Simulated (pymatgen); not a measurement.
# NaMnF₃: X-ray and neutron lines compared

NaMnF₃ in the orthorhombic space group Pnma; a = 5.747 Å, b = 8.004 Å and c = 5.548 Å. Both patterns were computed from this one structure by kinematic theory, for Cu Kα radiation (1.5418 Å) and neutrons of 1.1545 Å (nuclear scattering alone). The axis Q = 4π sin θ/λ doesn’t depend on the wavelength, so lines of the same planes stand at the same place.

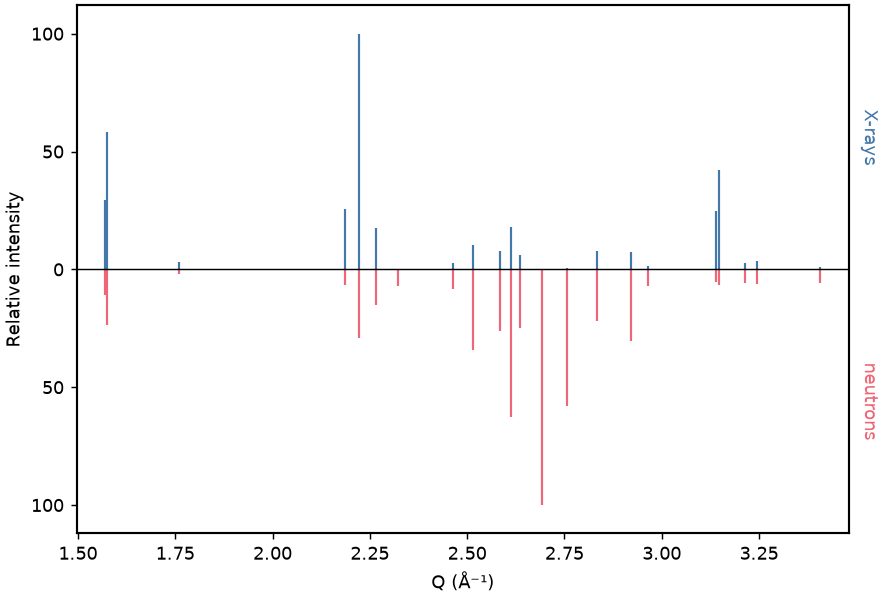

In the range that both cover, (121) (d = 2.826 Å) is the strongest line with X-rays and (220) (d = 2.334 Å) with neutrons. (022) goes from 1 % with X-rays to 58 % with neutrons. (121) goes from 100 % with X-rays to 29 % with neutrons. X-rays scatter from electrons, so Mn with 25 of them outweighs F with 9, and the atoms' scattering falls off towards high Q. Neutrons scatter from nuclei, without such a fall-off, and with scattering lengths that have nothing to do with the number of electrons: −3.7 fm for Mn, 3.6 fm for Na and 5.7 fm for F. The negative sign of Mn means a phase opposite to that of the other nuclei. The X-ray pattern was computed with the atoms at rest, the neutron pattern with B factors of 1.3 to 2.0 Å². Both patterns are scaled to their strongest line in the range shown; lines under about 1 % are missing.

Wall times of the underlying runs (pymatgen, NaMnF3), all on 1 thread of Arm Neoverse V1, shared host:

| run | wall time |
| --- | --- |
| X-ray powder pattern | 1.5 s |
| neutron powder pattern | 1.6 s |
